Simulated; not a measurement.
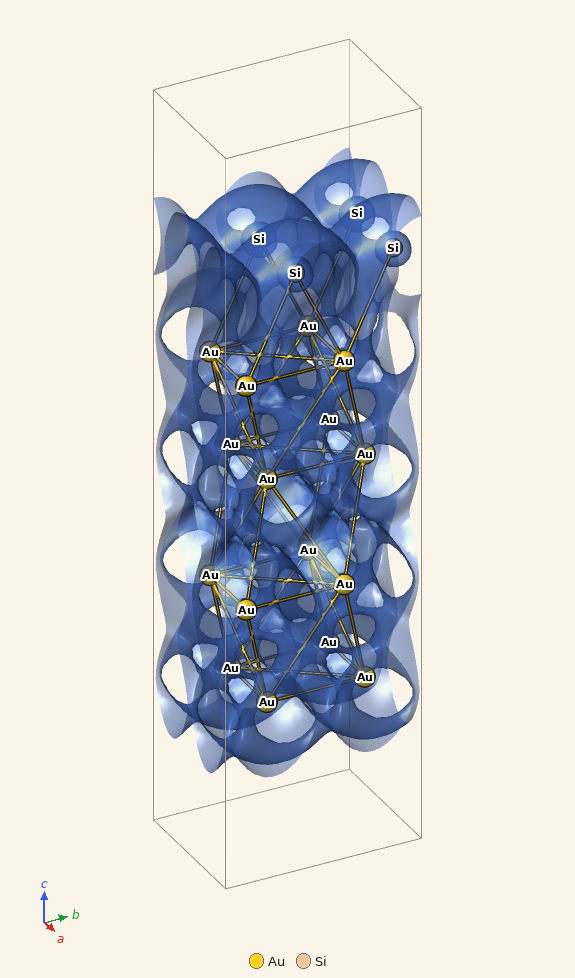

The picture shows: SiAu₄ (slab). Isosurface of the valence electron density at 0.2 e/Å³ (blue), seen slightly off an axis. Sticks mark near contacts.

Theory: DFT PBE, scalar-relativistic, plane waves, PAW.

In a PAW calculation such maps are meaningful between the atoms, not at the nuclei.

Input

```
crystal:
  lattice:
    - [2.9169687763, 0.0, 0.0]
    - [-1.4584843881, 2.5261690623, 0.0]
    - [0.0, 0.0, 22.8148911835]
  atoms:
    - { symbol: Au, position: [0.3333333333, 0.6666666667, 0.1753240885] }
    - { symbol: Au, position: [0.6666666667, 0.3333333333, 0.2824910398] }
    - { symbol: Au, position: [0.3333333333, 0.6666666667, 0.3882072902] }
    - { symbol: Au, position: [0.6666666667, 0.3333333333, 0.4959432457] }
    - { symbol: Si, position: [0.6666666667, 0.8333333333, 0.5843234382] }
basis:
  ecutwfc: 420
kpoints:
  mp_grid: { grid: [9, 9, 1] }
hamiltonian:
  xc: pbe
scf:
  occupations: { method: gaussian, width: 0.1 }
output:
  forces: true
  eigenvalues: true
  write_density: true
  write_potential: true
  elf: true
  volumetric_format: npy
relax:
  adjacent_minimum: "off"
  f_tol: 0.025
  max_steps: 16
  constraints: [{ sites: [0, 1, 2, 3] }, { sites: [4], fix: xy }]
efield:
  axis: 3
  dipole_correction: true
  ramp_width: 0.04
```

Run with:

```sh
dft run input.yaml --threads 1 --pin off --max-ram 3072MiB --backend cpu --events-out ev --progress --plain --runs-dir out
```

The fields are those of the relaxed geometry.

What does this surface tell about the bonding?

At this value the density is joined into sheets; it holds about 95 % of the electrons treated as valence (semicore included). It bridges the shortest Si–Au (2.63 Å), Au–Au (2.92 Å) and Au–Au (2.97 Å) contacts, where the density stays above the isovalue. On the grid the lowest density along these lines, outside the cores, is 0.37 e/Å³ (Si–Au, 2.63 Å), 0.26 e/Å³ (Au–Au, 2.92 Å) and 0.24 e/Å³ (Au–Au, 2.97 Å).

Does the calculation make it a metal, or give it a gap?

It is gapless in this calculation (a metal or semimetal).

Time and hardware: the PBE relaxation behind this (5 atoms in its input) took 96 s of wall time on one thread of Arm Neoverse V1, with a peak memory of 0.44 GiB. The host was shared with other jobs. The program was a development build.
